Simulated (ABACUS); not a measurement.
# Run report: Bi₂Te₃, band-structure run (part 1 of 2)

- system: Bi₂Te₃ (R-3m, 5 atoms in the cell)
- method: Kohn-Sham DFT of a periodic cell, PBEsol, SPMS ONCV 1.0 PBE, no spin polarisation (ABACUS 3.10.1)

The structure derives from an entry of the Crystallography Open Database. It belongs to a series of runs on one base structure; here: bands on the converged density.

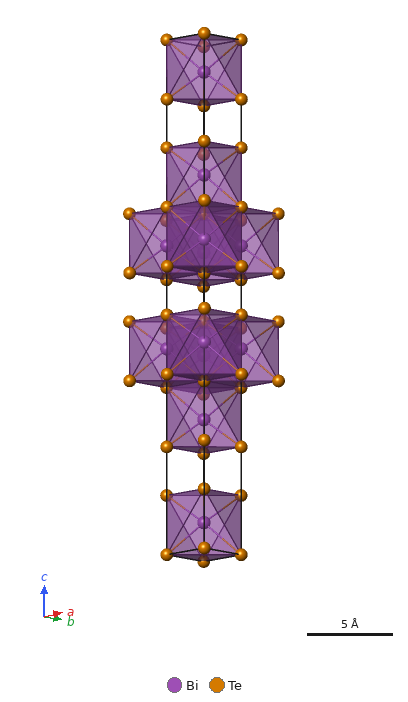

*The structure (polyhedral view of the cell 3 times as large as that of the calculation, set on its symmetry axes, seen at an oblique angle; polyhedra are completed across the faces of the cell). An atom can appear more than once, as a periodic image.*

### The input
```
INPUT_PARAMETERS
suffix              Bi2Te3
calculation         nscf
basis_type          pw
pseudo_dir          ./
symmetry            -1
dft_functional      pbesol
ecutwfc             83.0
pseudo_rcut         7
nspin               1
nbands              53
ks_solver           dav
smearing_method     fd
smearing_sigma      0.00367493
scf_thr             1e-08
scf_nmax            100
mixing_type         broyden
mixing_beta         0.7
init_chg            file
pw_diag_thr         1e-07
out_band            1
kpar                4
```

### File STRU
```
ATOMIC_SPECIES
Bi 208.9804 83_Bi_15_2.4_2.8_pbe_n_v1.0.upf
Te 127.6000 52_Te_16_2.3_2.3_pbe_n_v1.0.upf

LATTICE_CONSTANT
1.8897261246

LATTICE_VECTORS
2.1930000000 1.2661291403 10.1656666667
-2.1930000000 1.2661291403 10.1656666667
0.0000000000 -2.5322582807 10.1656666667

ATOMIC_POSITIONS
Cartesian

Bi
0.0
2
0.0000000000 -0.0000000001 18.2982000001 1 1 1
0.0000000000 0.0000000000 12.1988000000 1 1 1

Te
0.0
3
0.0000000000 -0.0000000001 24.1078785001 1 1 1
0.0000000000 0.0000000000 6.3891215000 1 1 1
0.0000000000 0.0000000000 0.0000000000 1 1 1
```

### File KPT
```
K_POINTS
13
Line
0.00000000 0.00000000 0.00000000 6 // G
0.50000000 0.00000000 0.00000000 6 // L
0.50000000 0.17700839 -0.17700839 1 // B1
0.82299161 0.50000000 0.17700839 6 // B
0.50000000 0.50000000 0.50000000 6 // Z
0.00000000 0.00000000 0.00000000 6 // G
0.33850420 0.00000000 -0.33850420 1 // X
0.66149580 0.33850420 0.00000000 6 // Q
0.50000000 0.50000000 0.00000000 6 // F
0.66149580 0.66149580 0.17700839 6 // P1
0.50000000 0.50000000 0.50000000 1 // Z
0.50000000 0.00000000 0.00000000 6 // L
0.82299161 0.33850420 0.33850420 1 // P
```

Launched with:
```bash
OMP_NUM_THREADS=1 mpirun -np 4 abacus > log
```

### Output
```
ABACUS v3.10.1

               Atomic-orbital Based Ab-initio Computation at UStc

 ------------------------------------------------------------------------------------

 READING GENERAL INFORMATION
                           global_out_dir = OUT.Bi2Te3/
                           global_in_card = INPUT
                               pseudo_dir = ./
                              orbital_dir =
                                    DSIZE = 4
                                    GSIZE = 1

 READING UNITCELL INFORMATION
                                    ntype = 2
                  lattice constant (Bohr) = 1.88973
              lattice constant (Angstrom) = 1

 READING ATOM TYPE 1
                               atom label = Bi
                      L=0, number of zeta = 1
                      L=1, number of zeta = 1
                      L=2, number of zeta = 1
             number of atom for this type = 2

 READING ATOM TYPE 2
                               atom label = Te
                      L=0, number of zeta = 1
                      L=1, number of zeta = 1
                      L=2, number of zeta = 1
             number of atom for this type = 3

                        TOTAL ATOM NUMBER = 5
CARTESIAN COORDINATES ( UNIT =       1.889726124600 Bohr ).
    atom                   x                   y                   z     mag                  vx                  vy                  vz
tauc_Bi1            0.0000000000       -0.0000000001       18.2982000001  0.0000        0.0000000000        0.0000000000        0.0000000000
tauc_Bi2            0.0000000000       -0.0000000000       12.1988000000  0.0000        0.0000000000        0.0000000000        0.0000000000
tauc_Te1            0.0000000000       -0.0000000001       24.1078785001  0.0000        0.0000000000        0.0000000000        0.0000000000
tauc_Te2            0.0000000000        0.0000000000        6.3891215000  0.0000        0.0000000000        0.0000000000        0.0000000000
tauc_Te3            0.0000000000        0.0000000000        0.0000000000  0.0000        0.0000000000        0.0000000000        0.0000000000

                          Volume (Bohr^3) = 1142.88
                             Volume (A^3) = 169.357

 Lattice vectors: (Cartesian coordinate: in unit of a_0)
               +2.193            +1.26613            +10.1657
               -2.193            +1.26613            +10.1657
                   +0            -2.53226            +10.1657
 Reciprocal vectors: (Cartesian coordinate: in unit of 2 pi/a_0)
            +0.227998           +0.131635          +0.0327901
            -0.227998           +0.131635          +0.0327901
                   +0            -0.26327          +0.0327901
 The esolver type has been set to : ksdft_pw

                PAO radial cut off (Bohr) = 7

 Read in pseudopotential file is 83_Bi_15_2.4_2.8_pbe_n_v1.0.upf
                     pseudopotential type = NC
          exchange-correlation functional = PBE
                 nonlocal core correction = 1
                        valence electrons = 15
                                     lmax = 2
                           number of zeta = 3
                     number of projectors = 6
                           L of projector = 0
                           L of projector = 0
                           L of projector = 1
                           L of projector = 1
                           L of projector = 2
                           L of projector = 2
 XC functional updated to : pbesol
          exchange-correlation functional = PBESOL
                PAO radial cut off (Bohr) = 7

 Read in pseudopotential file is 52_Te_16_2.3_2.3_pbe_n_v1.0.upf
                     pseudopotential type = NC
          exchange-correlation functional = PBE
                 nonlocal core correction = 1
                        valence electrons = 16
                                     lmax = 2
                           number of zeta = 3
                     number of projectors = 6
                           L of projector = 0
                           L of projector = 0
                           L of projector = 1
                           L of projector = 1
                           L of projector = 2
                           L of projector = 2
 XC functional updated to : pbesol
          exchange-correlation functional = PBESOL
     initial pseudo atomic orbital number = 45

 SETUP THE ELECTRONS NUMBER
            electron number of element Bi = 15
      total electron number of element Bi = 30
            electron number of element Te = 16
      total electron number of element Te = 48
            AUTOSET number of electrons:  = 78
                           occupied bands = 39
                                   NBANDS = 53
                                   NLOCAL = 45

%%%%%%%%%%%%%%%%%%%%%%%%%%%%%%%%%%%%%%%%%%%%%%%%%%%%%%%%%%%%%%%%%%%%%%%%%%%%%%%%%%%%%%%%%%%%%%%%%%%%%%%%%%
 Warning: the number of valence electrons in pseudopotential > 5 for Bi: [Xe] 4f14 5d10 6s2 6p3
 Warning: the number of valence electrons in pseudopotential > 6 for Te: [Kr] 4d10 5s2 5p4
 Pseudopotentials with additional electrons can yield (more) accurate outcomes, but may be less efficient.
 If you're confident that your chosen pseudopotential is appropriate, you can safely ignore this warning.
%%%%%%%%%%%%%%%%%%%%%%%%%%%%%%%%%%%%%%%%%%%%%%%%%%%%%%%%%%%%%%%%%%%%%%%%%%%%%%%%%%%%%%%%%%%%%%%%%%%%%%%%%%

 SETUP THE PLANE WAVE BASIS
 energy cutoff for charge/potential (unit:Ry) = 332
            fft grid for charge/potential = [ 120, 120, 120 ]
                        fft grid division = [ 1, 1, 1 ]
        big fft grid for charge/potential = [ 120, 120, 120 ]
                                     nbxx = 1728000
                                     nrxx = 1728000

 SETUP PLANE WAVES FOR CHARGE/POTENTIAL
                    number of plane waves = 116685
                         number of sticks = 4237

 PARALLEL PW FOR CHARGE/POTENTIAL
     PROC   COLUMNS(POT)             PW
        1           4237         116685
 --------------- sum -------------------
        1           4237         116685
                            number of |g| = 8146
                                  max |g| = 30.0294
                                  min |g| = 0

----------- Double Check Mixing Parameters Begin ------------
mixing_type: broyden
mixing_beta: 0.7
mixing_gg0: 1
mixing_gg0_min: 0.1
mixing_ndim: 8
----------- Double Check Mixing Parameters End ------------

 SETUP K-POINTS
                                    nspin = 1
                                   nkstot = 58
K-POINTS DIRECT COORDINATES
 KPOINTS    DIRECT_X    DIRECT_Y    DIRECT_Z  WEIGHT
       1  0.00000000  0.00000000  0.00000000  1.0000
       2  0.08333333  0.00000000  0.00000000  1.0000
       3  0.16666667  0.00000000  0.00000000  1.0000
       4  0.25000000  0.00000000  0.00000000  1.0000
       5  0.33333333  0.00000000  0.00000000  1.0000
       6  0.41666667  0.00000000  0.00000000  1.0000
       7  0.50000000  0.00000000  0.00000000  1.0000
       8  0.50000000  0.02950140 -0.02950140  1.0000
       9  0.50000000  0.05900280 -0.05900280  1.0000
      10  0.50000000  0.08850419 -0.08850419  1.0000
      11  0.50000000  0.11800559 -0.11800559  1.0000
      12  0.50000000  0.14750699 -0.14750699  1.0000
      13  0.50000000  0.17700839 -0.17700839  1.0000
      14  0.82299161  0.50000000  0.17700839  1.0000
      15  0.76915968  0.50000000  0.23084032  1.0000
      16  0.71532774  0.50000000  0.28467226  1.0000
      17  0.66149580  0.50000000  0.33850419  1.0000
      18  0.60766387  0.50000000  0.39233613  1.0000
      19  0.55383194  0.50000000  0.44616806  1.0000
      20  0.50000000  0.50000000  0.50000000  1.0000
      21  0.41666667  0.41666667  0.41666667  1.0000
      22  0.33333333  0.33333333  0.33333333  1.0000
      23  0.25000000  0.25000000  0.25000000  1.0000
      24  0.16666667  0.16666667  0.16666667  1.0000
      25  0.08333333  0.08333333  0.08333333  1.0000
      26  0.00000000  0.00000000  0.00000000  1.0000
      27  0.05641737  0.00000000 -0.05641737  1.0000
      28  0.11283473  0.00000000 -0.11283473  1.0000
      29  0.16925210  0.00000000 -0.16925210  1.0000
      30  0.22566947  0.00000000 -0.22566947  1.0000
[... 28 further k points ...]

           k-point number in this process = 15
       minimum distributed K point number = 14

[... K-POINTS CARTESIAN COORDINATES: 15 rows ...]

[... K-POINTS DIRECT COORDINATES: 15 rows ...]

 SETUP PLANE WAVES FOR WAVE FUNCTIONS
     energy cutoff for wavefunc (unit:Ry) = 83
              fft grid for wave functions = [ 120, 120, 120 ]
                    number of plane waves = 17231
                         number of sticks = 1191

 PARALLEL PW FOR WAVE FUNCTIONS
     PROC   COLUMNS(POT)             PW
        1           1191          17231
 --------------- sum -------------------
        1           1191          17231

 SETUP NONLOCAL PSEUDOPOTENTIALS IN PLANE WAVE BASIS
 Bi non-local projectors:
 projector 1 L=0
 projector 2 L=0
 projector 3 L=1
 projector 4 L=1
 projector 5 L=2
 projector 6 L=2
 Te non-local projectors:
 projector 1 L=0
 projector 2 L=0
 projector 3 L=1
 projector 4 L=1
 projector 5 L=2
 projector 6 L=2
      TOTAL NUMBER OF NONLOCAL PROJECTORS = 90

 Init Non-Local PseudoPotential table :
 Init Non-Local-Pseudopotential done.

                                     npwx = 14642

 Make real space PAO into reciprocal space.
       max mesh points in Pseudopotential = 701
     dq(describe PAO in reciprocal space) = 0.01
                                    max q = 1098

 number of pseudo atomic orbitals for Bi is 3
WARNING: norm of atomic wavefunction # 2 of atomic type Bi is 0.999963, renormalized
WARNING: norm of atomic wavefunction # 3 of atomic type Bi is 0.995752, renormalized

 number of pseudo atomic orbitals for Te is 3
WARNING: norm of atomic wavefunction # 2 of atomic type Te is 0.999976, renormalized
WARNING: norm of atomic wavefunction # 3 of atomic type Te is 0.998669, renormalized

 -------------------------------------------
 NONSELF-CONSISTENT
 -------------------------------------------

                                 init_chg = file
 try to read charge from file
 Read in the charge density: OUT.Bi2Te3//Bi2Te3-CHARGE-DENSITY.restart

 PW ALGORITHM --------------- ION=   1  ELEC=   1--------------------------------

 k(1/58) Iter steps (avg)=13 threshold=1e-07

 k(2/58) Iter steps (avg)=14 threshold=1e-07

 k(3/58) Iter steps (avg)=18 threshold=1e-07

 k(4/58) Iter steps (avg)=22 threshold=1e-07

 k(5/58) Iter steps (avg)=13 threshold=1e-07
 k(6/58) Iter steps (avg)=16 threshold=1e-07

 k(7/58) Iter steps (avg)=19 threshold=1e-07

 k(8/58) Iter steps (avg)=15 threshold=1e-07
 k(9/58) Iter steps (avg)=17 threshold=1e-07

 k(10/58) Iter steps (avg)=18 threshold=1e-07
 k(11/58) Iter steps (avg)=13 threshold=1e-07
 k(12/58) Iter steps (avg)=11 threshold=1e-07
 k(13/58) Iter steps (avg)=11 threshold=1e-07
 k(14/58) Iter steps (avg)=11 threshold=1e-07
 k(15/58) Iter steps (avg)=13 threshold=1e-07
[... levels at 15 k points of this process ...]

 Density error is 0.00000000000
                          Error Threshold = 1.00000000000e-07
----------------------------------------------------------
     Energy           Rydberg                 eV
----------------------------------------------------------
 E_KohnSham     -901.8900897399      -12270.8441901944
 E_KS(sigma->0) -901.8899952627      -12270.8429047652
 E_Harris       -901.8900897399      -12270.8441901944
 E_band         -68.4652201035       -931.5171082318
 E_one_elec     -332.0489386321      -4517.7575802493
 E_Hartree      197.0097784757       2680.4555489867
 E_xc           -205.1723606122      -2791.5131764373
 E_Ewald        -561.6783800167      -7642.0264116361
 E_entropy(-TS) -0.0001889545        -0.0025708584
 E_descf        0.0000000000         0.0000000000
 E_exx          0.0000000000         0.0000000000
 E_Fermi        0.7409363163         10.0809557562
----------------------------------------------------------

 charge density convergence is achieved
 final etot is -12270.844190 eV
 EFERMI = 10.080955756 eV
```

Hardware: the ABACUS run behind this (5 atoms in its input, one SCF iteration) on 4 MPI ranks of Intel Xeon Platinum 8259CL (Skylake/Cascade Lake).
